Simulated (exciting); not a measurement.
# S L₂,₃-edge absorption of Na2S, all-electron BSE, part 2 of 2

Aim: the S L₂,₃ absorption edge of Na2S with the electron–hole interaction treated explicitly, and what each term of the kernel does.

exciting sodium; X-ray absorption, core-level Bethe-Salpeter equation, exchange and statically screened direct term, Tamm-Dancoff, all-electron LAPW+lo PBEsol.

So far. Step 8 (Another input): Wall time by task: xsgeneigvec 2.6 s, screen 5.1 s, scrcoulint 19 s, exccoulint 5.9 s, bse 53 s. Step 9 (Ground state with other settings): Against the second ground state the total energy moves by 814 meV an atom and the gap by 0.08 eV.

The database entry behind the starting cell differs from later determinations by our own check (about 0.15 % long), so it need not match the best structure at ambient conditions.

**10. A changed run**

Contents of input.xml:

```
<input>
  <title>Na2S</title>
  <structure speciespath="." autormt="false" epslat="1.0e-5">
    <crystal>
      <basevect>0.0000000000 6.1860184678 6.1860184678</basevect>
      <basevect>6.1860184678 0.0000000000 6.1860184678</basevect>
      <basevect>6.1860184678 6.1860184678 0.0000000000</basevect>
    </crystal>
    <species speciesfile="S.xml" rmt="2.300">
      <atom coord="0.0000000000 0.0000000000 0.0000000000"/>
    </species>
    <species speciesfile="Na.xml" rmt="2.300">
      <atom coord="0.7500000000 0.7500000000 0.7500000000"/>
      <atom coord="0.2500000000 0.2500000000 0.2500000000"/>
    </species>
  </structure>
  <groundstate do="skip" xctype="GGA_PBE_SOL" ngridk="4 4 4" rgkmax="4.5" gmaxvr="14" nempty="8" swidth="0.001" maxscl="100" epsengy="1e-5"/>
  <xs xstype="BSE" ngridk="3 3 3" ngridq="3 3 3" vkloff="0.097 0.273 0.493" rgkmax="4.5" nempty="30" gqmax="3" lmaxapwwf="5" lmaxemat="3" broad="0.01654" tevout="true">
    <energywindow intv="5.074 6.737" points="452"/>
    <screening screentype="full" nempty="51"/>
    <BSE xas="true" xasspecies="1" xasatom="1" xasedge="L23" bsetype="singlet" nstlxas="1 26"/>
    <qpointset>
      <qpoint>0 0 0</qpoint>
    </qpointset>
    <plan>
      <doonly task="xsgeneigvec"/>
      <doonly task="writepmatxs"/>
      <doonly task="scrgeneigvec"/>
      <doonly task="scrwritepmat"/>
      <doonly task="screen"/>
      <doonly task="scrcoulint"/>
    </plan>
  </xs>
</input>
```

Contents of input.xml for the exchange start (cutoff and plan only):

```
  gqmax="2.5"
  <plan>
    <doonly task="exccoulint"/>
  </plan>
```

Contents of input.xml for the last start (plan only):

```
  <plan>
    <doonly task="bse"/>
  </plan>
```

Launch:

```console
OMP_NUM_THREADS=1 mpirun -n 2 exciting
OMP_NUM_THREADS=1 mpirun -n 2 exciting
OMP_NUM_THREADS=2 exciting
```

Numbers of over 12 decimals in the logs are rounded to 6 here.

Log:

```text
| EXCITING SODIUM started for task xsgeneigvec ( 301)                          =
One-shot GS runs for BSE calculations
One-shot GS runs for k+qmt/2 grids
Info(xsgeneigvec): Generating eigenvectors for Q-point      1
Info(xsgeneigvec): Generation of eigenvectors finished
| EXCITING SODIUM started for task writepmatxs ( 320)                          =
Info(writepmatxs): Momentum matrix elements finished
| EXCITING SODIUM started for task scrgeneigvec ( 401)                         =
One-shot GS runs for BSE calculations
One-shot GS runs for k+qmt/2 grids
[...]
Info(setup_bse_block): Setting up RR part of hamiltonian
Info(setup_bse_block): Singlet spin state
Info(bse): Diagonalizing RR Hamiltonian (TDA)
Info(bse): Invoking Lapack routine ZHEEVR
      4212 eigen solutions found in the interval:
         i1=       1 i2=    4212
Info(bse): Writing excition energies and oscillator strengths to text file.
Info(makespectrum_dist): Making spectrum using formula for coupling with time reversed AR basis.
Info(makespectrum_dist): Using formalism for vanishing momentum transfer.
Info(writederived): Writing quantities derived from the macroscopic dielectric function.
Info(bselauncher): Spectrum finished for iqmt=  1
Info(bselauncher): All done for BSE type singlet
```

Wall time 15 min (2 MPI ranks of Arm Neoverse V2, shared host).

The input has a fault: the basis cutoff rgkmax is far too low. Against the singlet run the r.m.s. difference is 22 %. The highest maximum lies at 8.5 eV (0.81), against 7.7 eV (1.00). The first bright state moves from -0.58 to -0.07 eV. The lowest bare transition of this run lies at 1.19 eV, against 0.63. A small basis shifts bands and core levels against each other.

```tsv
E (eV)	first run	this run
-3.0	0.03	0.02
-2.0	0.04	0.03
-1.0	0.13	0.06
0.0	0.22	0.21
1.0	0.31	0.26
2.0	0.43	0.32
3.0	0.53	0.49
4.0	0.56	0.50
5.0	0.47	0.42
6.0	0.54	0.39
7.0	0.76	0.47
8.0	0.98	0.71
9.0	0.96	0.77
10.0	0.79	0.71
11.0	0.71	0.61
12.0	0.83	0.56
13.0	0.95	0.65
14.0	0.91	0.76
15.0	0.78	0.74
16.0	0.69	0.63
17.0	0.75	0.57
18.0	0.76	0.64
19.0	0.76	0.66
20.0	0.78	0.63
```

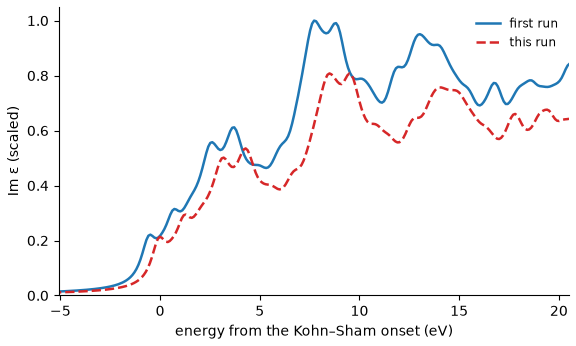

This run beside the first singlet run.

**11. The levels of theory side by side**

```tsv
level	curve passes 0.15 (eV)	highest maximum (eV)	its height
IP	2.3	15.3	0.97
RPA	3.0	15.3	0.94
direct only	-0.9	7.7	1.06
singlet	-0.9	7.7	1.00
```

```tsv
E (eV)	IP	RPA	direct only	singlet
-3.0	0.01	0.01	0.03	0.03
-2.0	0.01	0.01	0.05	0.04
-1.0	0.02	0.02	0.14	0.13
0.0	0.03	0.03	0.23	0.22
1.0	0.06	0.06	0.33	0.31
2.0	0.14	0.13	0.47	0.43
3.0	0.16	0.15	0.57	0.53
4.0	0.24	0.23	0.59	0.56
5.0	0.35	0.33	0.50	0.47
6.0	0.34	0.32	0.58	0.54
7.0	0.34	0.32	0.82	0.76
8.0	0.39	0.36	1.02	0.98
9.0	0.58	0.53	0.98	0.96
10.0	0.79	0.74	0.80	0.79
11.0	0.75	0.72	0.72	0.71
12.0	0.64	0.62	0.84	0.83
13.0	0.71	0.67	0.95	0.95
14.0	0.82	0.78	0.89	0.91
15.0	0.92	0.89	0.76	0.78
16.0	0.88	0.87	0.67	0.69
17.0	0.82	0.81	0.73	0.75
18.0	0.86	0.86	0.74	0.76
19.0	0.87	0.87	0.73	0.76
20.0	0.89	0.89	0.74	0.78
```

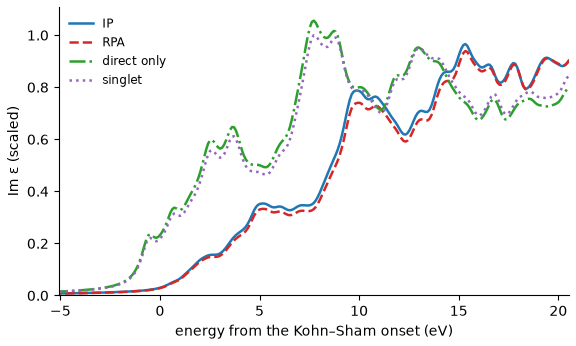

The spectrum at each level.

**12. Summary of results**

| Quantity | Value |
| --- | --- |
| absorber and edge | S L₂,₃, atom 1 |
| surroundings | 8 Na at 2.83 Å (cubic, site symmetry m-3m) |
| first bright state | -0.58 eV from the Kohn–Sham onset, on this mesh |
| highest maximum | 7.7 eV |
| cost of the BSE run | 16 min on 2 MPI ranks of Arm Neoverse V2, shared host; the last task ran on as many threads |

In words: Is a core exciton bound? Yes on this mesh: the first bright state (over 5 % of the brightest) lies at -0.58 eV from the Kohn–Sham onset and at -1.21 eV from the lowest bare transition of its own mesh. Exchange alone changes the independent-particle spectrum by 4 % r.m.s. Leaving exchange out of the full kernel changes the spectrum by 4 % r.m.s. A mesh of 27 points doesn't converge binding energies, and fine structure above the first lines is partly noise of the mesh. The kernel cutoff is low for a compact core orbital, so the effect of exchange is a lower bound. The zero comes from the unshifted 4×4×4 ground-state mesh; it is exact only where the band minimum lies on that mesh. The conduction states carry no spin here, so the exchange coupling to the spinor core hole is only partly held. The Kohn–Sham onset, 149 eV, is no photon energy (tabulated edge of the element: 162.5 eV): the scale needs a rigid shift. No quasiparticle correction widens the gap or stretches the bands. Vibrations and energy-dependent lifetimes are left out. The structure is a published determination, not relaxed.

[Banner, clock and machine lines of the logs are left out without a mark of their own.]

[Logs are printed without paths, hosts, clocks, repeated set-up lines and the standing remarks that a program may print on its own settings, such as how far it seeks lower states.]

[Hosts, paths, dates, database ids (printed as entryN), source tags and the programs' standing remarks are cut or masked in the printed files.]
